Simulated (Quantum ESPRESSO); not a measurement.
**BaO: optical spectrum from first principles**

Aim: the dielectric function of BaO, and the optical constants that follow from it. The cell comes from an older database entry, whose edges can differ from later determinations, mostly by under a per cent.

Calculated with Quantum ESPRESSO 7.5; DFT, PBE, plane waves with norm-conserving potentials (PseudoDojo), scalar-relativistic, independent-particle optical response without local fields and without the non-local commutator.

The database entry behind the starting cell differs from later determinations by our own check (about 0.7 % short), so it need not match the best structure at ambient conditions.

### 1. Starting point

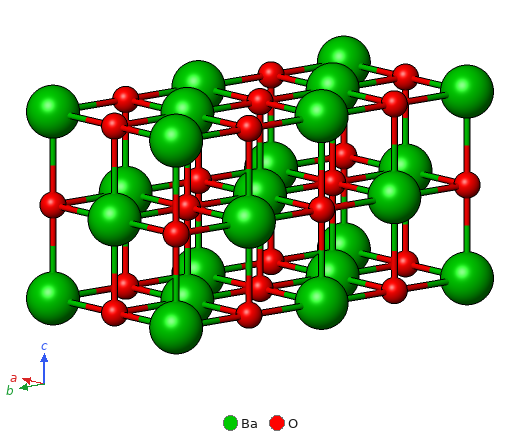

The cell as given, from a free direction (barium green, oxygen red). 1×2×1 cells are drawn. This picture shows the conventional cell, with its axes. Some periodic images of atoms are drawn too.

### 2. Ground state

The self-consistent density comes first; it also tells whether there is a gap, which decides the occupations and the need for a Drude term.

This step: DFT, PBE, plane waves with norm-conserving potentials (PseudoDojo), scalar-relativistic, ground state (Quantum ESPRESSO 7.5).

scf.in reads:

```
&control
  calculation = 'scf'
  prefix = 'x'
  outdir = './tmp'
  pseudo_dir = './'
  verbosity = 'high'
/
&system
  ibrav = 0
  nat = 2
  ntyp = 2
  ecutwfc = 90
  occupations = 'smearing'
  smearing = 'fd'
  degauss = 0.003675
  nbnd = 12
/
&electrons
  conv_thr = 1e-09
  electron_maxstep = 100
/
ATOMIC_SPECIES
  Ba 1.0 Ba.upf
  O 1.0 O.upf
CELL_PARAMETERS angstrom
  0.000000000000 2.750000000000 2.750000000000
  2.750000000000 0.000000000000 2.750000000000
  2.750000000000 2.750000000000 0.000000000000
ATOMIC_POSITIONS crystal
  Ba 0.000000000000 0.000000000000 0.000000000000
  O 0.500000000000 0.500000000000 0.500000000000
K_POINTS automatic
  7 7 7 0 0 0
```

Started as:

```bash
> mpirun -n 4 pw.x -nk 4 -in scf.in
```

The log of the run:

```text
for quantum simulation of materials; please cite

     using ibrav=0 with symmetry is DISCOURAGED, use correct ibrav instead

     G-vector sticks info
     --------------------
     sticks:   dense  smooth     PW     G-vecs:    dense   smooth      PW
     Sum        1345    1345    379                32455    32455    5029

     Using Slab Decomposition

     bravais-lattice index     =            0
     lattice parameter (alat)  =       7.3493  a.u.
     unit-cell volume          =     280.6885 (a.u.)^3
     number of atoms/cell      =            2
     number of atomic types    =            2
     number of electrons       =        16.00
     number of Kohn-Sham states=           12
     kinetic-energy cutoff     =      90.0000  Ry
     charge density cutoff     =     360.0000  Ry
     scf convergence threshold =      1.0E-09
     mixing beta               =       0.7000
     number of iterations used =            8  plain     mixing
     Exchange-correlation= PBE
                           (   1   4   3   4   0   0   0)

     celldm(1)=   7.349310  celldm(2)=   0.000000  celldm(3)=   0.000000
     celldm(4)=   0.000000  celldm(5)=   0.000000  celldm(6)=   0.000000

     crystal axes: (cart. coord. in units of alat)
               a(1) = (   0.000000   0.707107   0.707107 )
               a(2) = (   0.707107   0.000000   0.707107 )
               a(3) = (   0.707107   0.707107   0.000000 )

     reciprocal axes: (cart. coord. in units 2 pi/alat)
               b(1) = ( -0.707107  0.707107  0.707107 )
               b(2) = (  0.707107 -0.707107  0.707107 )
               b(3) = (  0.707107  0.707107 -0.707107 )

     ./Ba.upf
     Pseudo is Norm-conserving + core correction, Zval = 10.0
     Generated using ONCVPSP code by D. R. Hamann
     Using radial grid of 1958 points,  6 beta functions with:
                l(1) =   0
                l(2) =   0
                l(3) =   1
                l(4) =   1
                l(5) =   2
                l(6) =   2

     ./O.upf
     Pseudo is Norm-conserving + core correction, Zval =  6.0
     Generated using ONCVPSP code by D. R. Hamann
     Using radial grid of  936 points,  5 beta functions with:
                l(1) =   0
                l(2) =   0
                l(3) =   1
                l(4) =   1
                l(5) =   2

     atomic species   valence    mass     pseudopotential
     Ba               10.00     1.00000     Ba( 1.00)
     O                 6.00     1.00000     O ( 1.00)

     48 Sym. Ops., with inversion, found

                                    s                        frac. trans.

     [... symmetry matrices left out ...]
   Cartesian axes

     site n.     atom                  positions (alat units)
         1        Ba     tau(   1) = (   0.0000000   0.0000000   0.0000000  )
         2        O      tau(   2) = (   0.7071068   0.7071068   0.7071068  )

   Crystallographic axes

     site n.     atom                  positions (cryst. coord.)
         1        Ba     tau(   1) = (  0.0000000  0.0000000  0.0000000  )
         2        O      tau(   2) = (  0.5000000  0.5000000  0.5000000  )

     number of k points=    20  Fermi-Dirac smearing, width (Ry)=  0.0037
                       cart. coord. in units 2pi/alat
        k(    1) = (   0.0000000   0.0000000   0.0000000), wk =   0.0058309
        k(    2) = (   0.1010153   0.1010153  -0.1010153), wk =   0.0466472
        k(    3) = (   0.2020305   0.2020305  -0.2020305), wk =   0.0466472
        k(    4) = (   0.3030458   0.3030458  -0.3030458), wk =   0.0466472
        k(    5) = (   0.2020305  -0.0000000   0.0000000), wk =   0.0349854
        k(    6) = (   0.3030458   0.1010153  -0.1010153), wk =   0.1399417
        k(    7) = (   0.4040610   0.2020305  -0.2020305), wk =   0.1399417
        k(    8) = (  -0.2020305  -0.4040610   0.4040610), wk =   0.1399417
        k(    9) = (  -0.1010153  -0.3030458   0.3030458), wk =   0.1399417
        k(   10) = (  -0.0000000  -0.2020305   0.2020305), wk =   0.0699708
        k(   11) = (   0.4040610  -0.0000000   0.0000000), wk =   0.0349854
        k(   12) = (   0.5050763   0.1010153  -0.1010153), wk =   0.1399417
        k(   13) = (  -0.1010153  -0.5050763   0.5050763), wk =   0.1399417
        k(   14) = (   0.0000000  -0.4040610   0.4040610), wk =   0.0699708
        k(   15) = (   0.6060915  -0.0000000   0.0000000), wk =   0.0349854
        k(   16) = (  -0.0000000  -0.6060915   0.6060915), wk =   0.0699708
[...]
cryst. coord.
[...]
k(   13) = (  -0.0000000   0.2857143  -0.4285714), wk =   0.1399417
        k(   14) = (   0.0000000   0.2857143  -0.2857143), wk =   0.0699708
        k(   15) = (   0.0000000   0.4285714   0.4285714), wk =   0.0349854
        k(   16) = (   0.0000000   0.4285714  -0.4285714), wk =   0.0699708
        k(   17) = (   0.1428571   0.2857143   0.4285714), wk =   0.1399417
        k(   18) = (   0.1428571   0.2857143  -0.4285714), wk =   0.2798834
        k(   19) = (   0.1428571   0.4285714  -0.4285714), wk =   0.1399417
        k(   20) = (   0.1428571   0.4285714  -0.2857143), wk =   0.1399417

     Dense  grid:    32455 G-vectors     FFT dimensions: (  45,  45,  45)

     Initial potential from superposition of free atoms

     starting charge      15.9834, renormalised to      16.0000
     Starting wfcs are    9 randomized atomic wfcs +    3 random wfcs

     Self-consistent Calculation

     iteration #  1     ecut=    90.00 Ry     beta= 0.70
     Davidson diagonalization with overlap

            56 MiB given to the printing process from OS
            25 MiB allocation reported by mallinfo(arena+hblkhd)
------------------
     ethr =  1.00E-02,  avg # of iterations =  6.7

     total energy              =     -89.08213330 Ry
     estimated scf accuracy    <       0.71850724 Ry

     iteration #  2     ecut=    90.00 Ry     beta= 0.70
     Davidson diagonalization with overlap

            69 MiB given to the printing process from OS
            35 MiB allocation reported by mallinfo(arena+hblkhd)
------------------
     ethr =  4.49E-03,  avg # of iterations =  2.6

     total energy              =     -88.82256589 Ry
     estimated scf accuracy    <       3.43786126 Ry

     iteration #  3     ecut=    90.00 Ry     beta= 0.70
     Davidson diagonalization with overlap

            70 MiB given to the printing process from OS
            36 MiB allocation reported by mallinfo(arena+hblkhd)
------------------
     ethr =  4.49E-03,  avg # of iterations =  2.5

     total energy              =     -89.46723100 Ry
     estimated scf accuracy    <       0.04390621 Ry

     iteration #  4     ecut=    90.00 Ry     beta= 0.70
     Davidson diagonalization with overlap

            71 MiB given to the printing process from OS
            37 MiB allocation reported by mallinfo(arena+hblkhd)
------------------
     ethr =  2.74E-04,  avg # of iterations =  2.1

     total energy              =     -89.44620413 Ry
     estimated scf accuracy    <       0.04434083 Ry

     iteration #  5     ecut=    90.00 Ry     beta= 0.70
     Davidson diagonalization with overlap

            72 MiB given to the printing process from OS
            38 MiB allocation reported by mallinfo(arena+hblkhd)
------------------
     ethr =  2.74E-04,  avg # of iterations =  2.1

     total energy              =     -89.45998883 Ry
     estimated scf accuracy    <       0.01472681 Ry

     iteration #  6     ecut=    90.00 Ry     beta= 0.70
     Davidson diagonalization with overlap

            73 MiB given to the printing process from OS
            39 MiB allocation reported by mallinfo(arena+hblkhd)
------------------
     ethr =  9.20E-05,  avg # of iterations =  1.6

     total energy              =     -89.45859391 Ry
     estimated scf accuracy    <       0.00722974 Ry

     iteration #  7     ecut=    90.00 Ry     beta= 0.70
     Davidson diagonalization with overlap

            74 MiB given to the printing process from OS
            40 MiB allocation reported by mallinfo(arena+hblkhd)
------------------
     ethr =  4.52E-05,  avg # of iterations =  1.3

     total energy              =     -89.45879752 Ry
     estimated scf accuracy    <       0.00088978 Ry

     iteration #  8     ecut=    90.00 Ry     beta= 0.70
     Davidson diagonalization with overlap

            75 MiB given to the printing process from OS
            41 MiB allocation reported by mallinfo(arena+hblkhd)
------------------
     ethr =  5.56E-06,  avg # of iterations =  2.8

     total energy              =     -89.45898387 Ry
     estimated scf accuracy    <       0.00000218 Ry

     iteration #  9     ecut=    90.00 Ry     beta= 0.70
     Davidson diagonalization with overlap

            76 MiB given to the printing process from OS
            42 MiB allocation reported by mallinfo(arena+hblkhd)
------------------
     ethr =  1.36E-08,  avg # of iterations =  4.3

     total energy              =     -89.45900210 Ry
     estimated scf accuracy    <       0.00004020 Ry

     iteration # 10     ecut=    90.00 Ry     beta= 0.70
     Davidson diagonalization with overlap

            77 MiB given to the printing process from OS
            43 MiB allocation reported by mallinfo(arena+hblkhd)
------------------
     ethr =  1.36E-08,  avg # of iterations =  2.9

     total energy              =     -89.45897411 Ry
     estimated scf accuracy    <       0.00010450 Ry

     iteration # 11     ecut=    90.00 Ry     beta= 0.70
     Davidson diagonalization with overlap

            77 MiB given to the printing process from OS
            43 MiB allocation reported by mallinfo(arena+hblkhd)
------------------
     ethr =  1.36E-08,  avg # of iterations =  3.9

     total energy              =     -89.45898267 Ry
     estimated scf accuracy    <       0.00000475 Ry

     iteration # 12     ecut=    90.00 Ry     beta= 0.70
     Davidson diagonalization with overlap

            77 MiB given to the printing process from OS
            43 MiB allocation reported by mallinfo(arena+hblkhd)
------------------
     ethr =  1.36E-08,  avg # of iterations =  2.2

     total energy              =     -89.45898366 Ry
     estimated scf accuracy    <       0.00000008 Ry

     iteration # 13     ecut=    90.00 Ry     beta= 0.70
     Davidson diagonalization with overlap

            77 MiB given to the printing process from OS
            43 MiB allocation reported by mallinfo(arena+hblkhd)
------------------
     ethr =  4.86E-10,  avg # of iterations =  1.8

     total energy              =     -89.45898366 Ry
     estimated scf accuracy    <          7.5E-09 Ry

     iteration # 14     ecut=    90.00 Ry     beta= 0.70
     Davidson diagonalization with overlap

            77 MiB given to the printing process from OS
            43 MiB allocation reported by mallinfo(arena+hblkhd)
------------------
     ethr =  4.68E-11,  avg # of iterations =  2.0

     End of self-consistent calculation

          k = 0.0000 0.0000 0.0000 (  4015 PWs)   bands (ev):

   -16.9370  -6.0648  -1.3940  -1.3940  -1.3940   8.5297   8.5297   8.5297
    12.6266  13.6696  13.6696  13.6696

     occupation numbers
     1.0000   1.0000   1.0000   1.0000   1.0000   1.0000   1.0000   1.0000
     0.0000   0.0000   0.0000   0.0000

          k = 0.1010 0.1010-0.1010 (  4029 PWs)   bands (ev):

   -16.8866  -6.2130  -1.4406  -1.4183  -1.4183   8.1195   8.2777   8.2777
    13.3498  13.6036  14.0451  14.0451

     occupation numbers
     1.0000   1.0000   1.0000   1.0000   1.0000   1.0000   1.0000   1.0000
     0.0000   0.0000   0.0000   0.0000

          k = 0.2020 0.2020-0.2020 (  4056 PWs)   bands (ev):

   -16.7696  -6.5466  -1.5365  -1.4713  -1.4713   7.4206   7.7880   7.7880
    13.4780  15.0299  15.0299  15.3653

     occupation numbers
     1.0000   1.0000   1.0000   1.0000   1.0000   1.0000   1.0000   1.0000
     0.0000   0.0000   0.0000   0.0000

          k = 0.3030 0.3030-0.3030 (  4062 PWs)   bands (ev):

   -16.6718  -6.8150  -1.6057  -1.5124  -1.5124   6.9661   7.4492   7.4492
    13.8484  16.0357  16.0357  16.9275

     occupation numbers
     1.0000   1.0000   1.0000   1.0000   1.0000   1.0000   1.0000   1.0000
     0.0000   0.0000   0.0000   0.0000

     [... further k points left out ...]

     the Fermi energy is     9.9898 ev

!    total energy              =     -89.45898366 Ry
     estimated scf accuracy    <          4.0E-10 Ry
     smearing contrib. (-TS)   =      -0.00000000 Ry
     internal energy E=F+TS    =     -89.45898366 Ry

     The total energy is F=E-TS. E is the sum of the following terms:
     one-electron contribution =      -9.31691458 Ry
     hartree contribution      =      14.30037908 Ry
     xc contribution           =     -21.86731500 Ry
     ewald contribution        =     -72.57513316 Ry

     convergence has been achieved in  14 iterations

     XML data file, charge density, pseudopotentials, collected wavefunctions

                                        0.00s GPU  (     272 calls)

=------------------------------------------------------------------------------=
   JOB DONE.
=------------------------------------------------------------------------------=
```

The job ended after 7.1 s (4 MPI ranks of Arm Neoverse V1, shared host; peak memory 0.08 GiB).

Read-outs, printed or worked out from the files:

| Quantity | Value |
| --- | --- |
| total energy | -89.46 Ry |
| gap on the k-mesh | 2.078 eV |
| direct gap on the mesh | 2.259 eV |

There is a gap, 2.08 eV on this mesh (points off the mesh can give less), so no carriers' term is needed.

(Continued in part 2 of 3.)

[Machine, clock, banner and «Message from routine» lines are left out of the logs.]

[Logs are printed without paths, hosts, clocks, repeated set-up lines and the standing remarks that a program may print on its own settings, such as how far it seeks lower states.]

[Hosts, paths, dates, database ids (printed as entryN), source tags and the programs' standing remarks are cut or masked in the printed files.]
